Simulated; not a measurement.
# AlHO (singlet): correlated methods under varied settings at scale of all distances = 1.756

Aim: run AlHO (singlet) at one geometry under a spread of methods and options, and see what each costs and gives.

Computed with an electronic-structure code, Gaussian basis. Level: the settings change from run to run.

27 further runs of the same task are left out: 18 for a known fault of the program, 5 that didn't finish, 4 set aside as unsound or not needed.

## 1. The geometry

The geometry derives from a PBE0/def2-TZVP stationary point (not a proven minimum). All distances are scaled together.

3 atoms, charge 0, spin multiplicity 1.

Atoms are counted from 1 here; the program's logs count them from 0.

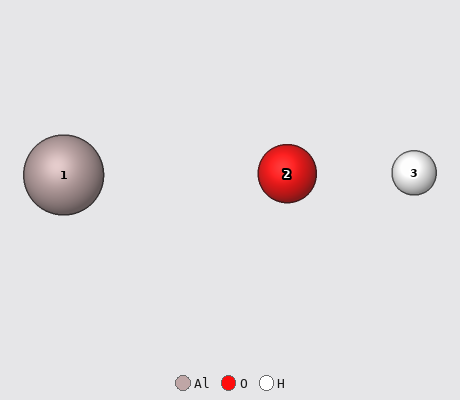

The structure; aluminium light grey, oxygen red, hydrogen white; atoms are numbered from 1 in the order of the file.

## 2. HF/6-31++G**

Input file in.yaml:

```yaml
crystal:
  periodic: [false, false, false]
  atoms:
    - {symbol: Al, position_ang: [0.000000, 0.000000, 2.516334]}
    - {symbol: O, position_ang: [0.000000, 0.000000, -0.424035]}
    - {symbol: H, position_ang: [0.000000, 0.000000, -2.092299]}
basis:
  gaussian: {orbitals: "6-31++G**"}
magnetization: {spin_polarized: false}
hamiltonian: {xc: hf, pseudopotentials: {relativity: scalar}}
accuracy: high
output: {forces: true, orbitals: {seedname: orbitals}}
```

Command:

```bash
> dft run in.yaml --threads 1 --pin off --events-out ev --progress --plain --max-ram 2393MiB
```

The log of the run:

```text
Functional definition: HF
  name "HF"
  cite "Fock, Z. Phys. 61, 126 (1930) doi:10.1007/BF01340294"
  parent pbe
  exchange = exact_x
  correlation = 0
769 factors; integrals over basis functions are off by at most 3.7e-9 eV
mean field evaluation 1: about -8632.5674 eV, gradient 5.5e1 eV
mean field evaluation 2: about -8632.5687 eV, gradient 5.5e1 eV
mean field evaluation 4: about -8638.9540 eV, gradient 2.2e1 eV
mean field evaluation 8: about -8640.5724 eV, gradient 4.7e-1 eV
mean field evaluation 16: about -8640.5760 eV, gradient 8.5e-8 eV
mean field -8640.57601594 eV, -317.5353117931 hartree, gradient 8.5e-8 eV, S^2 0.000000; 0 other end points of the search recorded, 0 dependent functions left out
the calculation of the forces begins
reference -8640.57601594 eV, -317.5353117931 hartree; 11, 11 occupied and 37, 37 virtual orbitals, 769 factors
Total energy: -8640.57601594 eV, -317.5353117931 hartree
Relativity: scalar
Atom 0 at     0.000000     0.000000     2.516334 Å, force     0.000000    -0.000000    -2.099042 eV/Å
Atom 1 at     0.000000     0.000000    -0.424035 Å, force    -0.000000    -0.000000    -3.401087 eV/Å
Atom 2 at     0.000000     0.000000    -2.092299 Å, force     0.000000     0.000000     5.500129 eV/Å
Dipole moment:    -0.000000     0.000000     2.120127 e Å
```

Wall time 0.81 s (1 thread of AMD EPYC 7R43, shared host).

## 3. NEVPT2(4,3)/6-31G

Input file in.yaml:

```yaml
crystal:
  periodic: [false, false, false]
  atoms:
    - {symbol: Al, position_ang: [0.000000, 0.000000, 2.516334]}
    - {symbol: O, position_ang: [0.000000, 0.000000, -0.424035]}
    - {symbol: H, position_ang: [0.000000, 0.000000, -2.092299]}
basis:
  gaussian: {orbitals: 6-31G, fitting: {mean_field: def2-universal-jkfit}}
correlation: {method: sc_nevpt2, electrons: all, active_space: {window: {electrons: 4, orbitals: 3}}}
scf: {lower_state_search: off}
output: {forces: true}
```

The command is unchanged.

The log of the run, shortened:

```text
Functional definition: HF
  name "HF"
  cite "Fock, Z. Phys. 61, 126 (1930) doi:10.1007/BF01340294"
  parent pbe
[...]
223 factors; integrals over basis functions are off by at most 1.4e-1 eV
[...]
mean field -8627.63279441 eV, -317.0596571749 hartree, gradient 2.3e-6 eV, S^2 0.000000; 0 other end points of the search recorded, 0 dependent functions left out
reference -8627.63279441 eV, -317.0596571749 hartree; 11, 11 occupied and 13, 13 virtual orbitals, 223 factors
state -8629.44053833 eV, -317.1260905386 hartree
state -8629.44053833 eV, -317.1260905386 hartree; corrected -8633.04013981 eV, -317.2583734532 hartree
[...]
Total energy: -8633.04013981 eV, -317.2583734532 hartree
Atom 0 at     0.000000     0.000000     2.516334 Å, force    -0.000000    -0.000000    -2.470387 eV/Å
Atom 1 at     0.000000     0.000000    -0.424035 Å, force     0.000000    -0.000000    -1.061119 eV/Å
Atom 2 at     0.000000     0.000000    -2.092299 Å, force    -0.000000     0.000000     3.531506 eV/Å
Dipole moment:     0.000000     0.000000     1.580043 e Å
Checks for a lower state left out: stability, starts, cluster_reference, orbital_swaps, neighbouring_geometries, increment
```

Wall time 0.39 s (1 thread of AMD EPYC 7R43, shared host).

From the report: 9 determinants; active occupations 2.00, 1.77, 0.23.

## 4. CCSDT on UHF/6-31G

Input file in.yaml:

```yaml
crystal:
  periodic: [false, false, false]
  atoms:
    - {symbol: Al, position_ang: [0.000000, 0.000000, 2.516334]}
    - {symbol: O, position_ang: [0.000000, 0.000000, -0.424035]}
    - {symbol: H, position_ang: [0.000000, 0.000000, -2.092299]}
basis:
  gaussian: {orbitals: 6-31G}
magnetization: {spin_polarized: true, initial_magnetization: 0}
correlation: {method: ccsdt, electrons: outside_noble_gas}
scf: {lower_state_search: off}
```

Same command.

The log of the run, shortened:

```text
Functional definition: HF
  name "HF"
  cite "Fock, Z. Phys. 61, 126 (1930) doi:10.1007/BF01340294"
  parent pbe
[...]
429 factors; integrals over basis functions are off by at most 7.8e-8 eV
[...]
mean field -8627.63331376 eV, -317.0596762608 hartree, gradient 2.1e-6 eV, S^2 0.000000; 0 other end points of the search recorded, 0 dependent functions left out
6 core orbitals not correlated: weight in the atoms' cores, before any rotation towards them, 1.000 or more for the frozen orbitals, at most 0.000 for the correlated occupied ones
reference -8627.63331376 eV, -317.0596762608 hartree; 5, 5 occupied and 13, 13 virtual orbitals, 429 factors
second order -4.80465684 eV of doubles, -0.00000000 eV of singles
cycle   1  -4.94318856 eV  change   -1.4e-1 eV  update   1.9e-1
[...]
cycle  30  -6.22255492 eV  change   -7.8e-8 eV  update   4.3e-7
Total energy: -8633.85586868 eV, -317.2883509361 hartree
Checks for a lower state left out: stability, starts, cluster_reference, orbital_swaps, neighbouring_geometries, increment
```

It took 2.2 s on 1 thread of AMD EPYC 7R43, shared host.

From the report: ⟨S²⟩ of the determinant 0.000 (pure singlet: 0.00); correlation -6.2226 eV; T1 0.143; largest double amplitude 0.21.

## 5. MRCISD+Q(relaxed)(4,2)/6-31G

Input file in.yaml:

```yaml
crystal:
  periodic: [false, false, false]
  atoms:
    - {symbol: Al, position_ang: [0.000000, 0.000000, 2.516334]}
    - {symbol: O, position_ang: [0.000000, 0.000000, -0.424035]}
    - {symbol: H, position_ang: [0.000000, 0.000000, -2.092299]}
basis:
  gaussian: {orbitals: 6-31G}
hamiltonian: {pseudopotentials: {relativity: none}}
correlation: {method: fic_mrcisd_q_relaxed, electrons: valence, active_space: {window: {electrons: 4, orbitals: 2}}}
scf: {lower_state_search: light}
```

Same command.

The log of the run, shortened:

```text
Functional definition: HF
  name "HF"
  cite "Fock, Z. Phys. 61, 126 (1930) doi:10.1007/BF01340294"
  parent pbe
[...]
245 factors; integrals over basis functions are off by at most 3.1e-4 eV
[...]
mean field -8627.63322278 eV, -317.0596729173 hartree, gradient 1.1e-6 eV, S^2 0.000000; 3 other end points of the search recorded, 0 dependent functions left out; unrestricted orbitals would lower it
reference -8627.63322278 eV, -317.0596729173 hartree; 11, 11 occupied and 13, 13 virtual orbitals, 245 factors
state -8627.63322278 eV, -317.0596729173 hartree
contracted CI cycle   1: correlation 0.00000000 eV, 0.0000000000 hartree, residual 1.79e1 eV
contracted CI cycle   2: correlation -4.45087927 eV, -0.1635667962 hartree, residual 4.26e0 eV
contracted CI cycle   3: correlation -4.92847373 eV, -0.1811180690 hartree, residual 2.24e0 eV
contracted CI cycle   4: correlation -5.05468956 eV, -0.1857564151 hartree, residual 1.13e0 eV
[...]
contracted CI cycle   9: correlation -5.10459420 eV, -0.1875903767 hartree, residual 3.12e-2 eV
contracted CI cycle  10: correlation -5.10462178 eV, -0.1875913905 hartree, residual 1.36e-2 eV
contracted CI cycle  11: correlation -5.10462859 eV, -0.1875916407 hartree, residual 7.98e-3 eV
contracted CI cycle  12: correlation -5.10463083 eV, -0.1875917229 hartree, residual 4.13e-3 eV
contracted CI cycle  13: correlation -5.10463154 eV, -0.1875917489 hartree, residual 2.62e-3 eV
contracted CI cycle  14: correlation -5.10463174 eV, -0.1875917565 hartree, residual 1.22e-3 eV
contracted CI cycle  15: correlation -5.10463178 eV, -0.1875917579 hartree, residual 4.33e-4 eV
contracted CI cycle  16: correlation -5.10463179 eV, -0.1875917581 hartree, residual 1.97e-4 eV
contracted CI cycle  17: correlation -5.10463179 eV, -0.1875917581 hartree, residual 1.09e-4 eV
state -8627.63322278 eV, -317.0596729173 hartree; corrected -8633.68425102 eV, -317.2820441038 hartree
WARN: 2 active orbitals are nearly empty or full. The corrections depend on them more than the energy does, and are more stable in an active space without them
Total energy: -8633.68425102 eV, -317.2820441038 hartree
```

It took 0.63 s on 1 thread of AMD EPYC 7R43, shared host.

From the report: 1 determinant; active occupations 2.00, 2.00. The report marks this result as in doubt.

## 6. CCSD on UHF/def2-mTZVP

Input file in.yaml:

```yaml
crystal:
  periodic: [false, false, false]
  atoms:
    - {symbol: Al, position_ang: [0.000000, 0.000000, 2.516334]}
    - {symbol: O, position_ang: [0.000000, 0.000000, -0.424035]}
    - {symbol: H, position_ang: [0.000000, 0.000000, -2.092299]}
basis:
  gaussian: {orbitals: def2-mTZVP}
magnetization: {spin_polarized: true, initial_magnetization: 0}
correlation: {method: ccsd, electrons: outside_noble_gas}
accuracy: high
```

Launched as before.

The log of the run, shortened:

```text
Functional definition: HF
  name "HF"
  cite "Fock, Z. Phys. 61, 126 (1930) doi:10.1007/BF01340294"
  parent pbe
[...]
808 factors; integrals over basis functions are off by at most 7.9e-9 eV
[...]
mean field -8631.25520061 eV, -317.1927781474 hartree, gradient 2.2e-8 eV, S^2 1.637878; 34 other end points of the search recorded, 0 dependent functions left out
determinant -8631.25520061 eV, -317.1927781474 hartree, with singles and doubles -8637.08195464 eV, -317.4069074086 hartree
determinant -8631.20866454 eV, -317.1910679784 hartree, with singles and doubles -8636.84684227 eV, -317.3982671884 hartree
determinant -8631.09373812 eV, -317.1868445103 hartree, with singles and doubles -8636.59735703 eV, -317.3890987747 hartree
determinant -8630.42854767 eV, -317.1623992121 hartree, with singles and doubles -8636.61043994 eV, -317.3895795629 hartree
[...]
determinant -8631.25520061 eV, -317.1927781474 hartree, with singles and doubles -8637.11902624 eV, -317.4082697649 hartree
determinant -8630.39796228 eV, -317.1612752198 hartree, with singles and doubles -8637.61564826 eV, -317.4265202875 hartree
determinant -8629.42570228 eV, -317.1255453239 hartree, with singles and doubles -8637.67937714 eV, -317.4288622807 hartree
6 core orbitals not correlated: weight in the atoms' cores, before any rotation towards them, 1.000 or more for the frozen orbitals, at most 0.000 for the correlated occupied ones
reference -8629.42570228 eV, -317.1255453239 hartree; 5, 5 occupied and 38, 38 virtual orbitals, 808 factors
second order -7.51777351 eV of doubles, -0.00000000 eV of singles
cycle   1  -8.25367812 eV  change   -3.2e-6 eV  update   3.1e-6
[...]
cycle  21  -8.25368253 eV  change  -2.7e-10 eV  update  2.4e-10
WARN: the results are in doubt because among natural orbitals full CI differs from the method by -0.198 eV
Total energy: -8637.67938481 eV, -317.4288625624 hartree
In doubt: among natural orbitals full CI differs from the method by -0.198 eV
```

It took 35 s on 1 thread of AMD EPYC 7R43, shared host.

From the report: ⟨S²⟩ of the determinant 0.000 (pure singlet: 0.00); correlation -8.2537 eV; T1 0.075; largest double amplitude 0.15. The program marks this result as in doubt; its last lines say why.

## 7. CCSDT(Q) on UHF/6-31G

in.yaml, as its differences from that of step 6:

```diff
@@ -7,5 +7,4 @@
 basis:
-  gaussian: {orbitals: def2-mTZVP}
+  gaussian: {orbitals: 6-31G}
 magnetization: {spin_polarized: true, initial_magnetization: 0}
-correlation: {method: ccsd, electrons: outside_noble_gas}
-accuracy: high
+correlation: {method: ccsdt_q, electrons: all}
```

Launched as before.

The log of the run, shortened:

```text
Functional definition: HF
  name "HF"
  cite "Fock, Z. Phys. 61, 126 (1930) doi:10.1007/BF01340294"
  parent pbe
[...]
429 factors; integrals over basis functions are off by at most 7.8e-8 eV
[...]
mean field -8629.77819290 eV, -317.1384991153 hartree, gradient 8.2e-6 eV, S^2 1.717660; 38 other end points of the search recorded, 0 dependent functions left out
determinant -8629.77819290 eV, -317.1384991153 hartree, with singles and doubles -8633.27072936 eV, -317.2668474628 hartree
determinant -8629.76584680 eV, -317.1380454045 hartree, with singles and doubles -8633.19740476 eV, -317.2641528335 hartree
determinant -8629.66713418 eV, -317.1344177828 hartree, with singles and doubles -8632.97222147 eV, -317.2558775001 hartree
determinant -8628.87838563 eV, -317.1054318081 hartree, with singles and doubles -8633.29165101 eV, -317.2676163193 hartree
[...]
determinant -8627.12057738 eV, -317.0408335465 hartree, with no singles and doubles
determinant -8627.08837712 eV, -317.0396502087 hartree, with singles and doubles -8630.45542240 eV, -317.1633868402 hartree
determinant -8627.08446522 eV, -317.0395064489 hartree, with no singles and doubles
determinant -8626.43437279 eV, -317.0156159928 hartree, with singles and doubles -8630.00549286 eV, -317.1468522347 hartree
determinant -8628.28849758 eV, -317.0837538222 hartree, with singles and doubles -8633.32617121 eV, -317.2688849133 hartree
reference -8629.77819290 eV, -317.1384991153 hartree; 11, 11 occupied and 13, 13 virtual orbitals, 429 factors
second order -2.28877575 eV of doubles, -0.00000000 eV of singles
cycle   1  -2.65659229 eV  change   -3.7e-1 eV  update   8.8e-2
[...]
cycle  48  -4.13653580 eV  change    1.7e-6 eV  update   1.7e-6
perturbative correction -0.17164846 eV, -0.0063079646 hartree
WARN: the results are in doubt because among natural orbitals full CI differs from the method by -0.093 eV
Total energy: -8634.08637716 eV, -317.2968219668 hartree
In doubt: among natural orbitals full CI differs from the method by -0.093 eV
```

Run time: 1.7 min. Hardware: 1 thread of AMD EPYC 7R43, shared host; peak memory 0.44 GiB.

From the report: ⟨S²⟩ of the determinant 1.718 (pure singlet: 0.00); correlation -4.3082 eV; T1 0.172; largest double amplitude 0.59. The determinant is far from a pure spin state, so its energy mixes those of several spin states (harmless only where they are near-degenerate, as at dissociation). Mind the lines of doubt at the end of the log.

## 8. The runs in one table

Where basis and cores are those of an earlier FCI/6-31G run (-8633.9429 eV), and the state is the same kind, the miss against it is given. † marks a result that the program doubts.

```
                         level         correlated  functions  energy (eV)  from FCI (meV)     time
 HF/6-31++G** (relativity set)                            48   -8640.5760                   0.81 s
             NEVPT2(4,3)/6-31G                all         24   -8633.0401                   0.39 s
            CCSDT on UHF/6-31G  outside noble gas         24   -8633.8559            87.0    2.2 s
MRCISD+Q(relaxed)(4,2)/6-31G †            valence         24   -8633.6843                   0.63 s
      CCSD on UHF/def2-mTZVP †  outside noble gas         49   -8637.6794                     35 s
       CCSDT(Q) on UHF/6-31G †                all         24   -8634.0864                  1.7 min
```

## 9. What came out

| quantity | value |
| --- | --- |
| runs | 6 |
| quickest | NEVPT2(4,3)/6-31G, 0.39 s |
| slowest | CCSDT(Q) on UHF/6-31G †, 1.7 min |

Total energies in different bases, with other cores or another treatment of relativity can't be set against each other. CCSDT(Q) on UHF/6-31G † took 268 times as long as NEVPT2(4,3)/6-31G; the jobs differ in more than the method.
